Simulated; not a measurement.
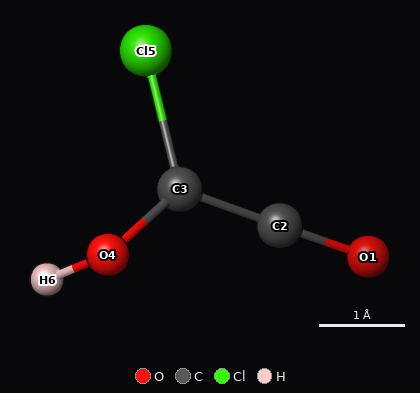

*The input geometry (ball-and-stick view, seen at a tilt; atoms are numbered from 1 in the order of the input).*

Bond lengths as drawn: C–C 1.32 Å, C–Cl 1.73 Å, C–O 1.16 to 1.36 Å and H–O 0.97 Å.

## Molecular dynamics, with input and output: C2HClO2

System: C2HClO2, SMILES O=C=C(O)Cl.
Method: RKS r2SCAN/def2-SVP.

The geometry comes from this level: PBE0-D4/def2-TZVP. Figures and captions count atoms from 1; the log counts them from 0 in places.

Input file:
```yaml
crystal:
  periodic: [false, false, false]
  atoms:
    - {symbol: O, position_ang: [0.637567, -2.212212, -0.077381]}
    - {symbol: C, position_ang: [0.338710, -1.093577, -0.131680]}
    - {symbol: C, position_ang: [0.009077, 0.178663, -0.204248]}
    - {symbol: O, position_ang: [0.264998, 1.046516, 0.806209]}
    - {symbol: Cl, position_ang: [-0.646924, 0.753222, -1.694314]}
    - {symbol: H, position_ang: [-0.561427, 1.263289, 1.255213]}
basis:
  gaussian: {orbitals: def2-SVP}
hamiltonian: {xc: {name: r2SCAN}}
md: {timestep: 0.5 fs, n_steps: 30, ensemble: nve, temperature: 500, initial_velocities: maxwell_boltzmann, seed: 837}
```

Launch command:
```bash
dft run in.yaml --threads 2 --pin off --events-out ev --progress --plain --max-ram 4352MiB
```

What the program printed:
```
Functional definition: r2SCAN
  name "r2SCAN"
  cite "Furness, Kaplan, Ning, Perdew & Sun, J. Phys. Chem. Lett. 11, 8208 (2020) doi:10.1021/acs.jpclett.0c02405"
  cite "Furness, Kaplan, Ning, Perdew & Sun, J. Phys. Chem. Lett. 11, 9248 (2020) doi:10.1021/acs.jpclett.0c03077"
  parent r2scan
  parameter k0 = 0.174
  parameter k1 = 0.065
  parameter a1 = 4.9479
  exchange = r2scan_x(k0 = k0, k1 = k1, a1 = a1)
  correlation = r2scan_c
855 factors; their error is unknown
mean field evaluation 1: about -18687.6621 eV, gradient 4.9e1 eV
mean field evaluation 2: about -18677.3884 eV, gradient 8.8e1 eV
mean field evaluation 4: about -18692.1919 eV, gradient 9.1e0 eV
mean field evaluation 8: about -18692.3636 eV, gradient 1.4e-1 eV
mean field evaluation 16: about -18692.3218 eV, gradient 6.6e-5 eV
mean field -18692.32184550 eV, -686.9301577113 hartree, gradient 1.0e-5 eV, S^2 0.000000; 0 other end points of the search recorded, 0 dependent functions left out
the calculation of the forces begins
reference -18692.32185080 eV, -686.9301579062 hartree; 23, 23 occupied and 56, 56 virtual orbitals, 855 factors
md step     0: t =     0.00 fs  T =   500.0 K  F+E_penalty+E_count = -18692.32184550 eV  E_kin = 0.258520 eV  conserved = -18692.06332550 eV  (28 SCF iters)
these checks for a lower state are left out or cut short: starts, cluster_reference, orbital_swaps, neighbouring_geometries, increment
855 factors; their error is unknown
mean field -18692.32588016 eV, -686.9303059825 hartree, gradient 2.6e-5 eV, S^2 0.000000; 0 other end points of the search recorded, 0 dependent functions left out
the calculation of the forces begins
reference -18692.32588547 eV, -686.9303061774 hartree; 23, 23 occupied and 56, 56 virtual orbitals, 855 factors
md step     1: t =     0.50 fs  T =   507.8 K  F+E_penalty+E_count = -18692.32588016 eV  E_kin = 0.262543 eV  conserved = -18692.06333679 eV  (32 SCF iters)
[... from here on the SCF iterations and repeated set-up lines of each step are left out, up to the last step ...]
md step     2: t =     1.00 fs  T =   501.3 K  F+E_penalty+E_count = -18692.32247678 eV  E_kin = 0.259198 eV  conserved = -18692.06327886 eV  (32 SCF iters)
md step     3: t =     1.50 fs  T =   482.2 K  F+E_penalty+E_count = -18692.31248972 eV  E_kin = 0.249327 eV  conserved = -18692.06316256 eV  (32 SCF iters)
md step     4: t =     2.00 fs  T =   453.9 K  F+E_penalty+E_count = -18692.29771667 eV  E_kin = 0.234707 eV  conserved = -18692.06300979 eV  (32 SCF iters)
md step     5: t =     2.50 fs  T =   421.1 K  F+E_penalty+E_count = -18692.28055295 eV  E_kin = 0.217704 eV  conserved = -18692.06284901 eV  (33 SCF iters)
md step     6: t =     3.00 fs  T =   388.4 K  F+E_penalty+E_count = -18692.26353934 eV  E_kin = 0.200831 eV  conserved = -18692.06270860 eV  (33 SCF iters)
md step     7: t =     3.50 fs  T =   360.3 K  F+E_penalty+E_count = -18692.24890716 eV  E_kin = 0.186297 eV  conserved = -18692.06261064 eV  (33 SCF iters)
md step     8: t =     4.00 fs  T =   339.7 K  F+E_penalty+E_count = -18692.23821973 eV  E_kin = 0.175653 eV  conserved = -18692.06256687 eV  (33 SCF iters)
md step     9: t =     4.50 fs  T =   328.0 K  F+E_penalty+E_count = -18692.23217732 eV  E_kin = 0.169600 eV  conserved = -18692.06257733 eV  (33 SCF iters)
md step    10: t =     5.00 fs  T =   324.9 K  F+E_penalty+E_count = -18692.23060947 eV  E_kin = 0.167978 eV  conserved = -18692.06263158 eV  (33 SCF iters)
md step    11: t =     5.50 fs  T =   328.6 K  F+E_penalty+E_count = -18692.23263720 eV  E_kin = 0.169925 eV  conserved = -18692.06271204 eV  (33 SCF iters)
md step    12: t =     6.00 fs  T =   336.8 K  F+E_penalty+E_count = -18692.23695258 eV  E_kin = 0.174154 eV  conserved = -18692.06279879 eV  (33 SCF iters)
md step    13: t =     6.50 fs  T =   346.7 K  F+E_penalty+E_count = -18692.24213801 eV  E_kin = 0.179263 eV  conserved = -18692.06287502 eV  (33 SCF iters)
md step    14: t =     7.00 fs  T =   355.9 K  F+E_penalty+E_count = -18692.24693844 eV  E_kin = 0.184007 eV  conserved = -18692.06293101 eV  (33 SCF iters)
md step    15: t =     7.50 fs  T =   362.6 K  F+E_penalty+E_count = -18692.25042081 eV  E_kin = 0.187455 eV  conserved = -18692.06296624 eV  (32 SCF iters)
md step    16: t =     8.00 fs  T =   365.6 K  F+E_penalty+E_count = -18692.25199994 eV  E_kin = 0.189015 eV  conserved = -18692.06298472 eV  (33 SCF iters)
md step    17: t =     8.50 fs  T =   364.4 K  F+E_penalty+E_count = -18692.25138268 eV  E_kin = 0.188393 eV  conserved = -18692.06298999 eV  (30 SCF iters)
md step    18: t =     9.00 fs  T =   358.8 K  F+E_penalty+E_count = -18692.24851436 eV  E_kin = 0.185533 eV  conserved = -18692.06298119 eV  (32 SCF iters)
md step    19: t =     9.50 fs  T =   349.4 K  F+E_penalty+E_count = -18692.24359116 eV  E_kin = 0.180639 eV  conserved = -18692.06295235 eV  (32 SCF iters)
md step    20: t =    10.00 fs  T =   337.0 K  F+E_penalty+E_count = -18692.23713415 eV  E_kin = 0.174235 eV  conserved = -18692.06289939 eV  (32 SCF iters)
md step    21: t =    10.50 fs  T =   323.4 K  F+E_penalty+E_count = -18692.23003840 eV  E_kin = 0.167212 eV  conserved = -18692.06282593 eV  (33 SCF iters)
md step    22: t =    11.00 fs  T =   310.9 K  F+E_penalty+E_count = -18692.22350278 eV  E_kin = 0.160756 eV  conserved = -18692.06274638 eV  (32 SCF iters)
md step    23: t =    11.50 fs  T =   301.9 K  F+E_penalty+E_count = -18692.21879625 eV  E_kin = 0.156112 eV  conserved = -18692.06268391 eV  (33 SCF iters)
md step    24: t =    12.00 fs  T =   298.3 K  F+E_penalty+E_count = -18692.21690287 eV  E_kin = 0.154241 eV  conserved = -18692.06266140 eV  (33 SCF iters)
md step    25: t =    12.50 fs  T =   300.7 K  F+E_penalty+E_count = -18692.21816567 eV  E_kin = 0.155472 eV  conserved = -18692.06269381 eV  (33 SCF iters)
md step    26: t =    13.00 fs  T =   308.1 K  F+E_penalty+E_count = -18692.22205785 eV  E_kin = 0.159276 eV  conserved = -18692.06278175 eV  (33 SCF iters)
md step    27: t =    13.50 fs  T =   317.7 K  F+E_penalty+E_count = -18692.22717900 eV  E_kin = 0.164270 eV  conserved = -18692.06290947 eV  (33 SCF iters)
md step    28: t =    14.00 fs  T =   325.8 K  F+E_penalty+E_count = -18692.23150568 eV  E_kin = 0.168457 eV  conserved = -18692.06304831 eV  (33 SCF iters)
md step    29: t =    14.50 fs  T =   328.2 K  F+E_penalty+E_count = -18692.23284713 eV  E_kin = 0.169684 eV  conserved = -18692.06316326 eV  (33 SCF iters)
these checks for a lower state are left out or cut short: starts, cluster_reference, orbital_swaps, neighbouring_geometries, increment
855 factors; their error is unknown
mean field -18692.22939523 eV, -686.9267602267 hartree, gradient 1.5e-5 eV, S^2 0.000000; 0 other end points of the search recorded, 0 dependent functions left out
the calculation of the forces begins
reference -18692.22940048 eV, -686.9267604196 hartree; 23, 23 occupied and 56, 56 virtual orbitals, 855 factors
855 factors; their error is unknown
mean field evaluation 256: about -18692.2630 eV, gradient 1.4e0 eV
mean field -18692.22939523 eV, -686.9267602267 hartree, gradient 1.6e-5 eV, S^2 0.000000; 1 other end points of the search recorded, 0 dependent functions left out
the calculation of the forces begins
reference -18692.22940048 eV, -686.9267604196 hartree; 23, 23 occupied and 56, 56 virtual orbitals, 855 factors
md step    30: t =    15.00 fs  T =   321.4 K  F+E_penalty+E_count = -18692.22939523 eV  E_kin = 0.166172 eV  conserved = -18692.06322303 eV  (29 SCF iters)
```

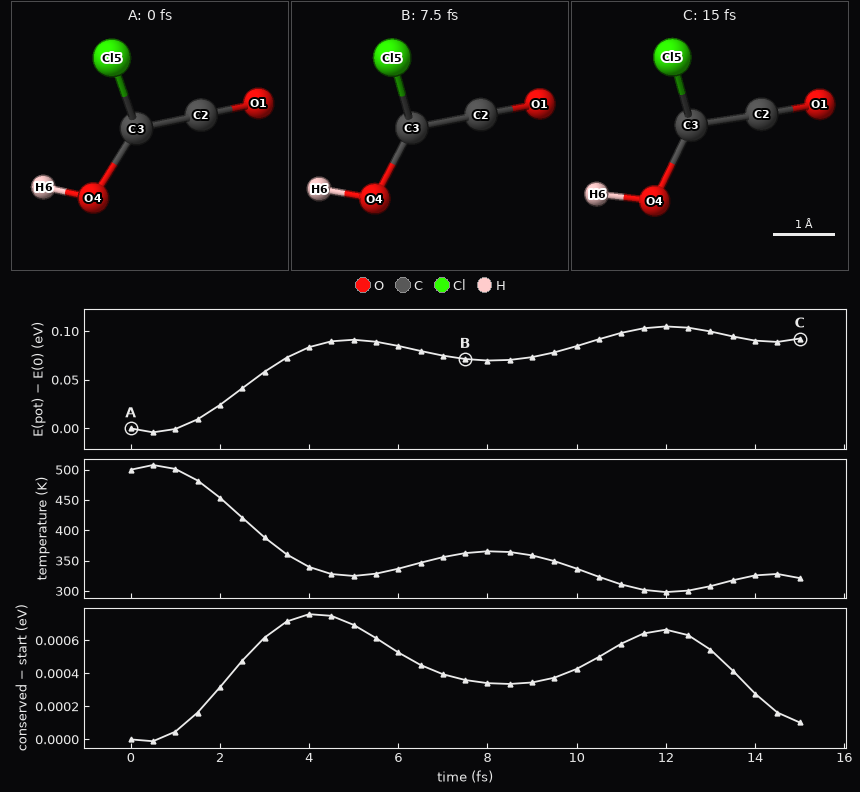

*Frames of the molecular dynamics (ball-and-stick, seen at a tilt) above the curves, on which the letters mark them.*

The trajectory kept here has 31 frames over 15 fs. The temperature starts at 500 K, ranges from 298 to 508 K and averages 330 K over the second half. The potential energy ends 0.092 eV above its first value. The conserved quantity stays within 0.00077 eV. After an unweighted best fit of the last frame on the first, the root-mean-square displacement is 0.15 Å, and H6 has moved furthest (0.25 Å).

```
Total energy: -18692.22940048 eV, -686.9267604196 hartree
Atom 0 at     0.669404    -2.213859    -0.086138 Å, force     0.178944    -0.947737    -0.108036 eV/Å
Atom 1 at     0.336305    -1.104742    -0.143720 Å, force    -0.293241     0.949816     0.403752 eV/Å
Atom 2 at    -0.120729     0.148416    -0.135467 Å, force     0.467584     0.905279     0.346761 eV/Å
Atom 3 at     0.311085     1.047634     0.835952 Å, force    -0.222206    -0.606550    -0.936426 eV/Å
Atom 4 at    -0.640961     0.757491    -1.718423 Å, force     0.031706    -0.040174     0.278618 eV/Å
Atom 5 at    -0.432570     1.615013     1.093904 Å, force    -0.162787    -0.260633     0.015330 eV/Å
Dipole moment:    -0.209738     0.241299     0.166257 e Å
```

Trajectory as extended XYZ (Å, eV, eV/Å), 16 of the 31 frames kept, from step=0 to step=30:
```
6
Properties=species:S:1:pos:R:3:forces:R:3 step=0 time_fs=0.0 energy=-18692.32185 temperature=500.0
O     0.6376   -2.2122   -0.0774    0.3222  -1.1755   0.0706
C     0.3387   -1.0936   -0.1317   -0.0967   0.2935  -0.0372
C     0.0091    0.1787   -0.2042   -0.0716   0.5612   0.4002
O     0.2650    1.0465    0.8062    0.3538   0.0831   0.0008
Cl   -0.6469    0.7532   -1.6943   -0.2290   0.2111  -0.5338
H    -0.5614    1.2633    1.2552   -0.2788   0.0265   0.0994
6
Properties=species:S:1:pos:R:3:forces:R:3 step=2 time_fs=1.0 energy=-18692.32248 temperature=501.3
O     0.6414   -2.2179   -0.0772   -0.0899   0.3548  -0.0322
C     0.3364   -1.0849   -0.1345    0.3778  -1.5420   0.1069
C    -0.0001    0.1808   -0.1967   -0.1421   0.6294   0.1399
O     0.2683    1.0428    0.8055    0.1477   0.3442   0.2750
Cl   -0.6462    0.7530   -1.6953   -0.2275   0.2352  -0.5064
H    -0.5620    1.2923    1.2409   -0.0661  -0.0215   0.0168
6
Properties=species:S:1:pos:R:3:forces:R:3 step=4 time_fs=2.0 energy=-18692.29772 temperature=453.9
O     0.6451   -2.2235   -0.0771   -0.4336   1.6076  -0.1252
C     0.3343   -1.0774   -0.1372    0.7569  -2.9965   0.2318
C    -0.0094    0.1834   -0.1891   -0.1861   0.5830  -0.1238
O     0.2716    1.0393    0.8050   -0.1209   0.6484   0.5779
Cl   -0.6455    0.7528   -1.6964   -0.2266   0.2585  -0.4762
H    -0.5631    1.3210    1.2267    0.2103  -0.1010  -0.0844
6
Properties=species:S:1:pos:R:3:forces:R:3 step=6 time_fs=3.0 energy=-18692.26354 temperature=388.4
O     0.6486   -2.2280   -0.0770   -0.6791   2.4782  -0.2006
C     0.3328   -1.0724   -0.1397    0.9895  -3.8848   0.3301
C    -0.0188    0.1865   -0.1816   -0.1850   0.3550  -0.3783
O     0.2749    1.0363    0.8048   -0.3218   0.9429   0.8316
Cl   -0.6449    0.7527   -1.6976   -0.2245   0.2802  -0.4439
H    -0.5623    1.3488    1.2117    0.4209  -0.1716  -0.1389
6
Properties=species:S:1:pos:R:3:forces:R:3 step=8 time_fs=4.0 energy=-18692.23822 temperature=339.7
O     0.6517   -2.2311   -0.0770   -0.8178   2.9404  -0.2543
C     0.3322   -1.0704   -0.1419    1.0570  -4.1446   0.4014
C    -0.0284    0.1899   -0.1744   -0.1311  -0.0730  -0.6113
O     0.2780    1.0337    0.8052   -0.3714   1.1723   0.9870
Cl   -0.6443    0.7527   -1.6990   -0.2193   0.2992  -0.4095
H    -0.5575    1.3750    1.1954    0.4826  -0.1943  -0.1133
6
Properties=species:S:1:pos:R:3:forces:R:3 step=10 time_fs=5.0 energy=-18692.23061 temperature=324.9
O     0.6543   -2.2325   -0.0772   -0.8514   3.0054  -0.2845
C     0.3323   -1.0717   -0.1439    0.9659  -3.8066   0.4490
C    -0.0381    0.1932   -0.1676   -0.0300  -0.6601  -0.8084
O     0.2808    1.0319    0.8061   -0.2507   1.2953   1.0268
Cl   -0.6438    0.7527   -1.7004   -0.2092   0.3139  -0.3726
H    -0.5482    1.3993    1.1781    0.3754  -0.1479  -0.0103
6
Properties=species:S:1:pos:R:3:forces:R:3 step=12 time_fs=6.0 energy=-18692.23695 temperature=336.8
O     0.6564   -2.2320   -0.0776   -0.7847   2.6978  -0.2903
C     0.3333   -1.0760   -0.1454    0.7385  -2.9611   0.4757
C    -0.0478    0.1960   -0.1616    0.1023  -1.3166  -0.9522
O     0.2835    1.0309    0.8076   -0.0049   1.2971   0.9618
Cl   -0.6434    0.7529   -1.7020   -0.1931   0.3225  -0.3331
H    -0.5354    1.4223    1.1607    0.1420  -0.0397   0.1382
6
Properties=species:S:1:pos:R:3:forces:R:3 step=14 time_fs=7.0 energy=-18692.24694 temperature=355.9
O     0.6580   -2.2299   -0.0781   -0.6252   2.0541  -0.2723
C     0.3348   -1.0827   -0.1466    0.4070  -1.7331   0.4826
C    -0.0574    0.1977   -0.1562    0.2452  -1.9315  -1.0243
O     0.2863    1.0306    0.8098    0.2611   1.2008   0.8267
Cl   -0.6430    0.7531   -1.7036   -0.1711   0.3230  -0.2907
H    -0.5212    1.4449    1.1447   -0.1170   0.0867   0.2779
6
Properties=species:S:1:pos:R:3:forces:R:3 step=16 time_fs=8.0 energy=-18692.25200 temperature=365.6
O     0.6592   -2.2266   -0.0788   -0.3874   1.1374  -0.2328
C     0.3366   -1.0908   -0.1474    0.0100  -0.2723   0.4704
C    -0.0668    0.1979   -0.1517    0.3809  -2.4024  -1.0120
O     0.2891    1.0310    0.8124    0.4156   1.0636   0.6672
Cl   -0.6427    0.7534   -1.7054   -0.1442   0.3136  -0.2448
H    -0.5081    1.4684    1.1312   -0.2749   0.1601   0.3520
6
Properties=species:S:1:pos:R:3:forces:R:3 step=18 time_fs=9.0 energy=-18692.24851 temperature=358.8
O     0.6602   -2.2226   -0.0797   -0.0993   0.0585  -0.1784
C     0.3385   -1.0991   -0.1479   -0.4053   1.2406   0.4422
C    -0.0759    0.1961   -0.1480    0.4971  -2.6557  -0.9138
O     0.2923    1.0321    0.8154    0.3737   0.9421   0.5129
Cl   -0.6424    0.7538   -1.7072   -0.1141   0.2931  -0.1943
H    -0.4976    1.4932    1.1211   -0.2521   0.1213   0.3313
6
Properties=species:S:1:pos:R:3:forces:R:3 step=20 time_fs=10.0 energy=-18692.23713 temperature=337.0
O     0.6612   -2.2186   -0.0806    0.1937  -1.0141  -0.1201
C     0.3400   -1.1064   -0.1479   -0.7799   2.5886   0.4061
C    -0.0847    0.1922   -0.1451    0.5872  -2.6519  -0.7416
O     0.2956    1.0338    0.8187    0.1581   0.8461   0.3587
Cl   -0.6421    0.7543   -1.7090   -0.0830   0.2608  -0.1372
H    -0.4893    1.5192    1.1141   -0.0760  -0.0296   0.2341
6
Properties=species:S:1:pos:R:3:forces:R:3 step=22 time_fs=11.0 energy=-18692.22350 temperature=310.9
O     0.6622   -2.2152   -0.0817    0.4332  -1.8731  -0.0717
C     0.3409   -1.1117   -0.1477   -1.0466   3.5340   0.3736
C    -0.0929    0.1863   -0.1427    0.6467  -2.3814  -0.5190
O     0.2990    1.0360    0.8222   -0.1215   0.7334   0.1781
Cl   -0.6419    0.7549   -1.7109   -0.0529   0.2169  -0.0714
H    -0.4817    1.5448    1.1093    0.1411  -0.2298   0.1104
6
Properties=species:S:1:pos:R:3:forces:R:3 step=24 time_fs=12.0 energy=-18692.21690 temperature=298.3
O     0.6635   -2.2129   -0.0827    0.5632  -2.3270  -0.0455
C     0.3410   -1.1141   -0.1471   -1.1437   3.8680   0.3560
C    -0.1006    0.1784   -0.1407    0.6703  -1.8550  -0.2747
O     0.3024    1.0386    0.8259   -0.3449   0.5470  -0.0499
Cl   -0.6416    0.7555   -1.7128   -0.0255   0.1622   0.0047
H    -0.4729    1.5683    1.1056    0.2805  -0.3953   0.0094
6
Properties=species:S:1:pos:R:3:forces:R:3 step=26 time_fs=13.0 energy=-18692.22206 temperature=308.1
O     0.6652   -2.2119   -0.0838    0.5526  -2.2765  -0.0469
C     0.3402   -1.1135   -0.1463   -1.0366   3.4868   0.3589
C    -0.1078    0.1690   -0.1390    0.6509  -1.0984  -0.0363
O     0.3055    1.0415    0.8295   -0.4366   0.2519  -0.3260
Cl   -0.6414    0.7561   -1.7147   -0.0021   0.0989   0.0906
H    -0.4614    1.5881    1.1021    0.2718  -0.4627  -0.0403
6
Properties=species:S:1:pos:R:3:forces:R:3 step=28 time_fs=14.0 energy=-18692.23151 temperature=325.8
O     0.6672   -2.2124   -0.0850    0.4097  -1.7626  -0.0716
C     0.3385   -1.1101   -0.1452   -0.7350   2.4451   0.3784
C    -0.1145    0.1588   -0.1373    0.5828  -0.1548   0.1752
O     0.3084    1.0446    0.8329   -0.3807  -0.1488  -0.6326
Cl   -0.6412    0.7568   -1.7166    0.0170   0.0301   0.1835
H    -0.4475    1.6035    1.0981    0.1062  -0.4090  -0.0329
6
Properties=species:S:1:pos:R:3:forces:R:3 step=30 time_fs=15.0 energy=-18692.22939 temperature=321.4
O     0.6694   -2.2139   -0.0861    0.1789  -0.9477  -0.1080
C     0.3363   -1.1047   -0.1437   -0.2932   0.9498   0.4038
C    -0.1207    0.1484   -0.1355    0.4676   0.9053   0.3468
O     0.3111    1.0476    0.8360   -0.2222  -0.6066  -0.9364
Cl   -0.6410    0.7575   -1.7184    0.0317  -0.0402   0.2786
H    -0.4326    1.6150    1.0939   -0.1628  -0.2606   0.0153
```

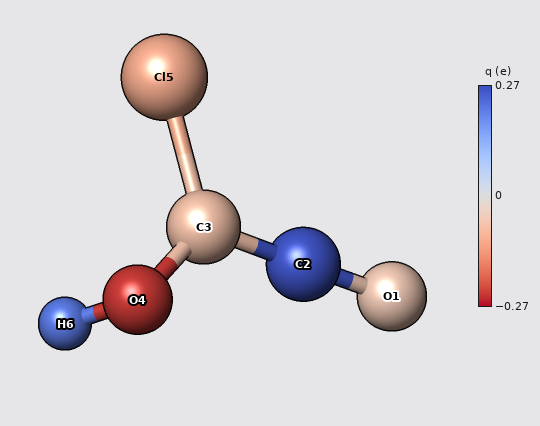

*Mulliken charges, as the colour of each atom (ball-and-stick view, seen at a tilt; atoms are numbered from 1 in the order of the input).*

By element: O −0.24 to −0.05, C −0.07 to +0.26, Cl −0.11 and H +0.21 e.

Results in brief:

- outcome: finished
- mean temperature over the second half: 330 K
- trajectory: 30 steps, 15 fs
- ensemble: nve
- temperature in the input: 500 K
- time step: 0.5 fs
- potential energy (last step): −18692.2294 eV
- SCF solution under orbital rotations (last step): stable
- largest force (length of the vector) (last step): 1.138 eV/Å
- dipole moment (last step): 1.73 D
- hardware: 2 threads of Arm Neoverse V2, 23 GiB of memory available, shared host
- wall time: 51 s (CPU time 99 s)
- peak memory: 0.38 GiB

Notes:

So short a trajectory is not equilibrated.
